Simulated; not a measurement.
# LiCaF3 (Pm-3m): refractive index against wavelength

The refractive index of LiCaF3 (Pm-3m) below the direct gap (6.60 eV on the mesh) is read from one computed spectrum, n = √(Re ε).

The structure is cubic, space group Pm-3m (No. 221). The conventional cell has a = 3.761 Å, b = 3.761 Å, c = 3.761 Å, α = 90.00°, β = 90.00°, γ = 90.00°. Ca on site a has 12 F at 2.66 Å as nearest neighbours. Around F on site c lie 2 Li at 1.88 Å. Li on site b has 6 F at 1.88 Å as nearest neighbours.

Method: PBE, independent particles, k-mesh 7×7×7 with interpolation inside its cells, Gaussian parameter 0.1 eV.

Launch of the response step: `dft run input.yaml --threads 2 --pin off --max-ram 5120MiB --backend cpu --events-out ev --progress --plain --runs-dir out`. The run took 31 s, on 2 threads of Arm Neoverse V1, on a shared host.

| wavelength (nm) | photon energy E (eV) | n |
| --- | --- | --- |
| 633 | 1.959 | 1.5927 |
| 532 | 2.331 | 1.5986 |
| 450 | 2.755 | ? |
| 405 | 3.061 | 1.6143 |
| 365 | 3.397 | 1.6236 |
| 308 | 4.025 | 1.6456 |
| 266 | 4.661 | 1.6759 |

In the single-oscillator model n² − 1 = E₀E_d/(E₀² − E²), so 1/(n² − 1) = E₀/E_d − E²/(E₀E_d) is linear in E².

Working, on the rows shown:

| x = E² (eV²) | y = 1/(n² − 1) |
| --- | --- |
| 3.83641 | 0.650748 |
| 5.43137 | 0.642871 |
| 9.37179 | 0.622679 |
| 11.5384 | 0.611218 |
| 16.2043 | 0.58548 |
| 21.7255 | 0.552901 |

Means: x̄ = 11.351, ȳ = 0.61098. Σ(x − x̄)(y − ȳ) = -1.237, Σ(x − x̄)² = 226.6. Slope = -1.237 / 226.6 = -0.005458; intercept = ȳ − slope · x̄ = 0.67294. Turned back into n, the line misses the rows shown by at most 0.0014.

Question: Fill in the last column of the withheld row.

Answer: At x = 7.5912 the line gives y = 0.63151, that is 1.6073. The run gave 1.6070, so the interpolation is off by 0.00033, 0.4 % of the range in the table.

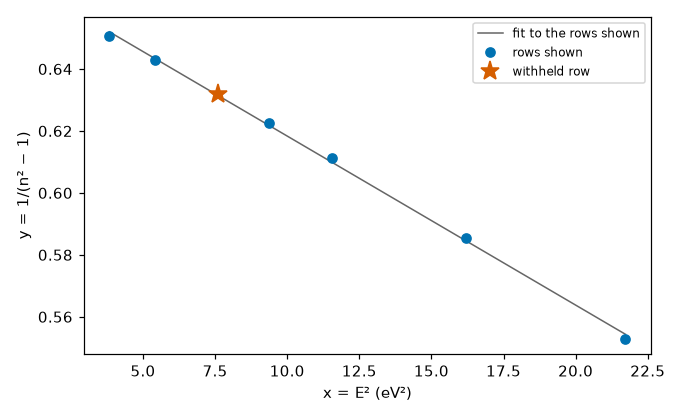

Refitted with all rows, the slope is -0.005464 and the intercept 0.67306. These give E₀ = √(intercept/−slope) = 11.10 eV and E_d = E₀/intercept = 16.5 eV; E₀ is 1.7 times the direct gap. The electronic limit at long wavelengths, without lattice vibrations, is n = √(1 + 1/intercept) = 1.577. Excitons are left out and so are local fields; PBE gaps are as a rule too small.
